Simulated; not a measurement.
# Si2Ge (singlet): correlated methods under varied settings at a displaced geometry (v2)

What do other methods and options give for Si2Ge (singlet) at this geometry, and how long do they take?

The runs use an electronic-structure code, Gaussian basis; the settings change from run to run.

14 further runs of the same task are left out: 7 that didn't finish, 7 set aside as unsound or not needed. Runs told in other sessions of the task aren't counted.

## 1. The geometry

The geometry is a PBE0/def2-TZVP stationary point (not a proven minimum) with its atoms shifted at random (size 0.100 Å). No spin-orbit coupling is included. The filled d shell of Ge may be among the frozen orbitals whatever the setting's name suggests.

3 atoms, charge 0, spin multiplicity 1.

Atoms are counted from 1 here; the program's logs count them from 0.

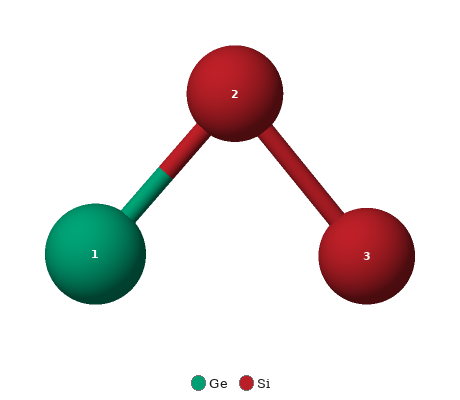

The structure; germanium teal, silicon red; atoms are numbered from 1 in the order of the file.

## 2. MP2 on RHF/6-31G

File in.yaml:

```yaml
crystal:
  periodic: [false, false, false]
  atoms:
    - {symbol: Ge, position_ang: [0.055191, -0.171698, 0.994364]}
    - {symbol: Si, position_ang: [-0.109683, 1.195929, -0.770183]}
    - {symbol: Si, position_ang: [-0.033063, -0.751852, -1.801628]}
basis:
  gaussian: {orbitals: 6-31G}
magnetization: {spin_polarized: false}
correlation: {method: mp2, electrons: valence}
```

Command:

```bash
$ dft run in.yaml --threads 1 --pin off --events-out ev --progress --plain --max-ram 2393MiB
```

Standard output:

```text
Functional definition: HF
  name "HF"
  cite "Fock, Z. Phys. 61, 126 (1930) doi:10.1007/BF01340294"
  parent pbe
  exchange = exact_x
  correlation = 0
531 factors; integrals over basis functions are off by at most 1.9e-4 eV
mean field evaluation 1: about -72183.3024 eV, gradient 6.7e0 eV
mean field evaluation 2: about -72183.3087 eV, gradient 6.7e0 eV
mean field evaluation 4: about -72183.6529 eV, gradient 2.1e0 eV
mean field evaluation 8: about -72183.7032 eV, gradient 2.1e-1 eV
mean field -72183.70527686 eV, -2652.7022410517 hartree, gradient 5.6e-6 eV, S^2 0.000000; 0 other end points of the search recorded, 0 dependent functions left out; unrestricted orbitals would lower it
mean field evaluation 16: about -72183.7822 eV, gradient 2.8e-1 eV
19 core orbitals not correlated: weight in the atoms' cores, before any rotation towards them, 1.000 or more for the frozen orbitals, at most 0.000 for the correlated occupied ones
reference -72183.70527686 eV, -2652.7022410517 hartree; 11, 11 occupied and 25, 25 virtual orbitals, 531 factors
second order -8.73425287 eV of doubles, -0.00000000 eV of singles
Total energy: -72192.43952972 eV, -2653.0232189244 hartree
```

It took 0.84 s on 1 thread of Arm Neoverse V2, shared host.

## 3. NEVPT2(10,7)/STO-3G

Changes to in.yaml since step 2:

```diff
@@ -7,4 +7,4 @@
 basis:
-  gaussian: {orbitals: 6-31G}
-magnetization: {spin_polarized: false}
-correlation: {method: mp2, electrons: valence}
+  gaussian: {orbitals: STO-3G}
+correlation: {method: sc_nevpt2, electrons: outside_noble_gas, active_space: {window: {electrons: 10, orbitals: 7}}}
+scf: {lower_state_search: off}
```

The command is unchanged.

Standard output (excerpt; [...] marks lines left out):

```text
Functional definition: HF
  name "HF"
  cite "Fock, Z. Phys. 61, 126 (1930) doi:10.1007/BF01340294"
  parent pbe
[...]
365 factors; integrals over basis functions are off by at most 1.8e-5 eV
[...]
mean field -71368.59133027 eV, -2622.7473560187 hartree, gradient 3.0e-6 eV, S^2 0.000000; 0 other end points of the search recorded, 0 dependent functions left out
reference -71368.59133027 eV, -2622.7473560187 hartree; 30, 30 occupied and 6, 6 virtual orbitals, 365 factors
state -71370.22353625 eV, -2622.8073384820 hartree
state -71370.22353625 eV, -2622.8073384820 hartree; corrected -71372.49147840 eV, -2622.8906838190 hartree
Total energy: -71372.49147840 eV, -2622.8906838190 hartree
Checks for a lower state left out: stability, starts, cluster_reference, orbital_swaps, neighbouring_geometries, increment
```

Wall time 1.6 s (1 thread of Arm Neoverse V2, shared host).

From the report: 221 determinants; active occupations 2.00, 1.99, 1.98, 1.88, 1.88, 0.14, 0.13.

## 4. BCCD(T) on RHF/def2-mTZVP

File in.yaml:

```yaml
crystal:
  periodic: [false, false, false]
  atoms:
    - {symbol: Ge, position_ang: [0.055191, -0.171698, 0.994364]}
    - {symbol: Si, position_ang: [-0.109683, 1.195929, -0.770183]}
    - {symbol: Si, position_ang: [-0.033063, -0.751852, -1.801628]}
basis:
  gaussian: {orbitals: def2-mTZVP}
magnetization: {spin_polarized: false}
correlation: {method: bccd_t, electrons: outside_noble_gas}
```

Same command.

Standard output (excerpt; [...] marks lines left out):

```text
Functional definition: HF
  name "HF"
  cite "Fock, Z. Phys. 61, 126 (1930) doi:10.1007/BF01340294"
  parent pbe
[...]
700 factors; integrals over basis functions are off by at most 8.7e-4 eV
[...]
mean field -72195.06476919 eV, -2653.1196946954 hartree, gradient 3.2e-6 eV, S^2 0.000000; 1 other end points of the search recorded, 0 dependent functions left out; unrestricted orbitals would lower it
determinant -72195.06476919 eV, -2653.1196946954 hartree, with singles and doubles -72202.38828080 eV, -2653.3888287828 hartree
determinant -72191.81528717 eV, -2653.0002784335 hartree, with singles and doubles -72198.52641889 eV, -2653.2469079753 hartree
24 core orbitals not correlated: weight in the atoms' cores, before any rotation towards them, 1.000 or more for the frozen orbitals, at most 0.000 for the correlated occupied ones
reference -72195.06476919 eV, -2653.1196946954 hartree; 6, 6 occupied and 50, 50 virtual orbitals, 700 factors
second order -6.68494166 eV of doubles, -0.00000000 eV of singles
cycle   1  -7.24905474 eV  change   -9.3e-2 eV  update   2.7e-2
[...]
cycle  13  -7.26704038 eV  change   -6.4e-6 eV  update   9.4e-6
perturbative correction -0.62006562 eV, -0.0227869911 hartree
Total energy: -72202.95187519 eV, -2653.4095404948 hartree
```

It took 4.5 s on 1 thread of Arm Neoverse V2, shared host.

From the report: correlation -7.8871 eV; largest double amplitude 0.09.

## 5. CISD/cc-pVDZ

Changes to in.yaml since step 4:

```diff
@@ -7,4 +7,4 @@
 basis:
-  gaussian: {orbitals: def2-mTZVP}
-magnetization: {spin_polarized: false}
-correlation: {method: bccd_t, electrons: outside_noble_gas}
+  gaussian: {orbitals: cc-pVDZ}
+correlation: {active_space: {ras: {orbitals: [6, 0, 33], electrons: 12, max_holes: 2, max_particles: 2}, fixed_orbitals: true}}
+accuracy: high
```

Same command.

Standard output:

```text
Functional definition: HF
  name "HF"
  cite "Fock, Z. Phys. 61, 126 (1930) doi:10.1007/BF01340294"
  parent pbe
  exchange = exact_x
  correlation = 0
1306 factors; integrals over basis functions are off by at most 4.4e-9 eV
mean field evaluation 1: about -72193.7289 eV, gradient 8.0e0 eV
mean field evaluation 2: about -72194.0138 eV, gradient 8.0e0 eV
mean field evaluation 4: about -72194.4839 eV, gradient 2.3e0 eV
mean field evaluation 8: about -72194.5362 eV, gradient 3.7e-1 eV
mean field evaluation 16: about -72194.5426 eV, gradient 4.0e-6 eV
mean field -72194.54258142 eV, -2653.1005046488 hartree, gradient 1.5e-8 eV, S^2 0.000000; 0 other end points of the search recorded, 0 dependent functions left out
reference -72194.54258142 eV, -2653.1005046488 hartree; 30, 30 occupied and 33, 33 virtual orbitals, 1306 factors
state -72201.08939619 eV, -2653.3410956540 hartree
Total energy: -72201.08939619 eV, -2653.3410956540 hartree
```

Run time: 3.1 s. Hardware: 1 thread of Arm Neoverse V2, shared host.

From the report: 28,953 determinants.

## 6. CCSD(T) on RHF/STO-3G

File in.yaml:

```yaml
crystal:
  periodic: [false, false, false]
  atoms:
    - {symbol: Ge, position_ang: [0.055191, -0.171698, 0.994364]}
    - {symbol: Si, position_ang: [-0.109683, 1.195929, -0.770183]}
    - {symbol: Si, position_ang: [-0.033063, -0.751852, -1.801628]}
basis:
  gaussian: {orbitals: STO-3G}
magnetization: {spin_polarized: false}
correlation: {method: ccsd_t, electrons: valence}
output: {forces: true}
```

The command is unchanged.

Standard output (excerpt; [...] marks lines left out):

```text
Functional definition: HF
  name "HF"
  cite "Fock, Z. Phys. 61, 126 (1930) doi:10.1007/BF01340294"
  parent pbe
[...]
365 factors; integrals over basis functions are off by at most 1.8e-5 eV
[...]
mean field -71368.59133027 eV, -2622.7473560187 hartree, gradient 3.0e-6 eV, S^2 0.000000; 6 other end points of the search recorded, 0 dependent functions left out; unrestricted orbitals would lower it
determinant -71368.59133027 eV, -2622.7473560187 hartree, with singles and doubles -71373.10573486 eV, -2622.9132573273 hartree
determinant -71366.02669436 eV, -2622.6531073874 hartree, with singles and doubles -71369.42834604 eV, -2622.7781157809 hartree
determinant -71362.35444097 eV, -2622.5181545646 hartree, with singles and doubles -71366.76862153 eV, -2622.6803727081 hartree
19 core orbitals not correlated: weight in the atoms' cores, before any rotation towards them, 1.000 or more for the frozen orbitals, at most 0.000 for the correlated occupied ones
reference -71368.59133027 eV, -2622.7473560187 hartree; 11, 11 occupied and 6, 6 virtual orbitals, 365 factors
second order -4.36517508 eV of doubles, -0.00000000 eV of singles
cycle   1  -4.51277527 eV  change    1.6e-3 eV  update   5.5e-3
[...]
cycle  15  -4.51636936 eV  change    4.6e-7 eV  update   5.7e-7
perturbative correction -0.49682718 eV, -0.0182580620 hartree
[...]
Total energy: -71373.60452680 eV, -2622.9315875933 hartree
Atom 0 at     0.055191    -0.171698     0.994364 Å, force    -0.166755     1.163003    -2.095398 eV/Å
Atom 1 at    -0.109683     1.195929    -0.770183 Å, force     0.211764    -2.781084     0.820869 eV/Å
Atom 2 at    -0.033063    -0.751852    -1.801628 Å, force    -0.045009     1.618082     1.274529 eV/Å
Dipole moment:    -0.023649     0.161649    -0.301810 e Å
```

Run time: 1.6 s. Hardware: 1 thread of Arm Neoverse V2, shared host.

From the report: correlation -5.0132 eV; T1 0.038; largest double amplitude 0.14.

## 7. CCSD(T) on RHF/cc-pVDZ

Changes to in.yaml since step 6:

```diff
@@ -7,5 +7,5 @@
 basis:
-  gaussian: {orbitals: STO-3G}
+  gaussian: {orbitals: cc-pVDZ}
 magnetization: {spin_polarized: false}
-correlation: {method: ccsd_t, electrons: valence}
-output: {forces: true}
+correlation: {method: ccsd_t, electrons: outside_noble_gas}
+accuracy: high
```

Launched as before.

Standard output (excerpt; [...] marks lines left out):

```text
Functional definition: HF
  name "HF"
  cite "Fock, Z. Phys. 61, 126 (1930) doi:10.1007/BF01340294"
  parent pbe
[...]
1306 factors; integrals over basis functions are off by at most 4.4e-9 eV
[...]
mean field -72194.54258142 eV, -2653.1005046488 hartree, gradient 1.5e-8 eV, S^2 0.000000; 2 other end points of the search recorded, 0 dependent functions left out; unrestricted orbitals would lower it
determinant -72194.54258142 eV, -2653.1005046488 hartree, with singles and doubles -72202.08472524 eV, -2653.3776733219 hartree
determinant -72191.20488054 eV, -2652.9778464037 hartree, with singles and doubles -72198.21185656 eV, -2653.2353480229 hartree
determinant -72191.09539057 eV, -2652.9738227214 hartree, with singles and doubles -72199.44239714 eV, -2653.2805695550 hartree
24 core orbitals not correlated: weight in the atoms' cores, before any rotation towards them, 1.000 or more for the frozen orbitals, at most 0.000 for the correlated occupied ones
reference -72194.54258142 eV, -2653.1005046488 hartree; 6, 6 occupied and 33, 33 virtual orbitals, 1306 factors
second order -6.87632761 eV of doubles, -0.00000000 eV of singles
cycle   1  -7.54063624 eV  change    1.5e-3 eV  update   3.2e-3
[...]
cycle  24  -7.54208703 eV  change  -5.5e-10 eV  update   1.4e-9
perturbative correction -0.58531298 eV, -0.0215098552 hartree
Total energy: -72202.66998144 eV, -2653.3991810903 hartree
```

Run time: 7 s. Hardware: 1 thread of Arm Neoverse V2, shared host.

From the report: correlation -8.1274 eV; T1 0.031; largest double amplitude 0.10.

## 8. CASSCF(2,10)/6-31G

Changes to in.yaml since step 7:

```diff
@@ -7,5 +7,4 @@
 basis:
-  gaussian: {orbitals: cc-pVDZ}
-magnetization: {spin_polarized: false}
-correlation: {method: ccsd_t, electrons: outside_noble_gas}
-accuracy: high
+  gaussian: {orbitals: 6-31G}
+correlation: {active_space: {window: {electrons: 2, orbitals: 10}}}
+scf: {lower_state_search: off}
```

Launched as before.

Standard output:

```text
Functional definition: HF
  name "HF"
  cite "Fock, Z. Phys. 61, 126 (1930) doi:10.1007/BF01340294"
  parent pbe
  exchange = exact_x
  correlation = 0
these checks for a lower state are left out or cut short: stability, starts, cluster_reference, orbital_swaps, neighbouring_geometries, increment
531 factors; integrals over basis functions are off by at most 1.9e-4 eV
mean field evaluation 1: about -72183.3024 eV, gradient 6.7e0 eV
mean field evaluation 2: about -72183.3087 eV, gradient 6.7e0 eV
mean field evaluation 4: about -72183.6529 eV, gradient 2.1e0 eV
mean field evaluation 8: about -72183.7032 eV, gradient 2.1e-1 eV
mean field -72183.70527686 eV, -2652.7022410517 hartree, gradient 5.6e-6 eV, S^2 0.000000; 0 other end points of the search recorded, 0 dependent functions left out
reference -72183.70527686 eV, -2652.7022410517 hartree; 30, 30 occupied and 25, 25 virtual orbitals, 531 factors
state -72184.38527442 eV, -2652.7272305011 hartree
Total energy: -72184.38527442 eV, -2652.7272305011 hartree
Checks for a lower state left out: stability, starts, cluster_reference, orbital_swaps, neighbouring_geometries, increment
```

Wall time 20 s (1 thread of Arm Neoverse V2, shared host).

From the report: 100 determinants; active occupations 1.87, 0.11, 0.01, 0.00, 0.00, 0.00, 0.00, 0.00, 0.00, 0.00.

## 9. CCSDT on RHF/cc-pVDZ

Changes to in.yaml since step 8:

```diff
@@ -7,4 +7,6 @@
 basis:
-  gaussian: {orbitals: 6-31G}
-correlation: {active_space: {window: {electrons: 2, orbitals: 10}}}
-scf: {lower_state_search: off}
+  gaussian: {orbitals: cc-pVDZ}
+magnetization: {spin_polarized: false}
+correlation: {method: ccsdt, electrons: outside_noble_gas}
+scf: {omitted_lower_state_checks: [cluster_reference]}
+output: {forces: true}
```

Same command.

Standard output (excerpt; [...] marks lines left out):

```text
Functional definition: HF
  name "HF"
  cite "Fock, Z. Phys. 61, 126 (1930) doi:10.1007/BF01340294"
  parent pbe
[...]
1250 factors; integrals over basis functions are off by at most 1.5e-7 eV
[...]
mean field -72194.54258126 eV, -2653.1005046427 hartree, gradient 3.5e-6 eV, S^2 0.000000; 0 other end points of the search recorded, 0 dependent functions left out; unrestricted orbitals would lower it
24 core orbitals not correlated: weight in the atoms' cores, before any rotation towards them, 1.000 or more for the frozen orbitals, at most 0.000 for the correlated occupied ones
reference -72194.54258126 eV, -2653.1005046427 hartree; 6, 6 occupied and 33, 33 virtual orbitals, 1250 factors
second order -6.87632763 eV of doubles, -0.00000000 eV of singles
cycle   1  -7.08654418 eV  change   -2.1e-1 eV  update   1.5e-1
[...]
cycle  23  -8.15576188 eV  change    1.7e-7 eV  update   9.0e-7
[...]
Total energy: -72202.69834314 eV, -2653.4002233636 hartree
Atom 0 at     0.055191    -0.171698     0.994364 Å, force     0.056624    -0.371475     0.744590 eV/Å
Atom 1 at    -0.109683     1.195929    -0.770183 Å, force    -0.056407     0.577321    -0.449302 eV/Å
Atom 2 at    -0.033063    -0.751852    -1.801628 Å, force    -0.000216    -0.205846    -0.295287 eV/Å
Dipole moment:     0.000109     0.032867     0.048818 e Å
Checks for a lower state left out: cluster_reference
```

Run time: 43 s. Hardware: 1 thread of Arm Neoverse V2, shared host; peak memory 0.34 GiB.

From the report: correlation -8.1558 eV; T1 0.036; largest double amplitude 0.12.

## 10. All runs side by side

| level | correlated | functions | energy (eV) | time |
| --- | --- | --- | --- | --- |
| MP2 on RHF/6-31G | valence | 55 | -72192.4395 | 0.84 s |
| NEVPT2(10,7)/STO-3G | outside noble gas | 36 | -71372.4915 | 1.6 s |
| BCCD(T) on RHF/def2-mTZVP | outside noble gas | 80 | -72202.9519 | 4.5 s |
| CISD/cc-pVDZ | outside noble gas | 63 | -72201.0894 | 3.1 s |
| CCSD(T) on RHF/STO-3G | valence | 36 | -71373.6045 | 1.6 s |
| CCSD(T) on RHF/cc-pVDZ | outside noble gas | 63 | -72202.6700 | 7 s |
| CASSCF(2,10)/6-31G |  | 55 | -72184.3853 | 20 s |
| CCSDT on RHF/cc-pVDZ | outside noble gas | 63 | -72202.6983 | 43 s |

## 11. Outcome

```
quantity                       value
    runs                           8
quickest    MP2 on RHF/6-31G, 0.84 s
 slowest  CCSDT on RHF/cc-pVDZ, 43 s
```

In words: Total energies in different bases, with other cores or another treatment of relativity can't be set against each other. «valence» and «outside noble gas» are the program's key words; the logs give how many orbitals each freezes, and for Ga to Kr the 3d shell needn't follow the word's plain sense. CCSDT on RHF/cc-pVDZ took 51 times as long as MP2 on RHF/6-31G; the jobs differ in more than the method.
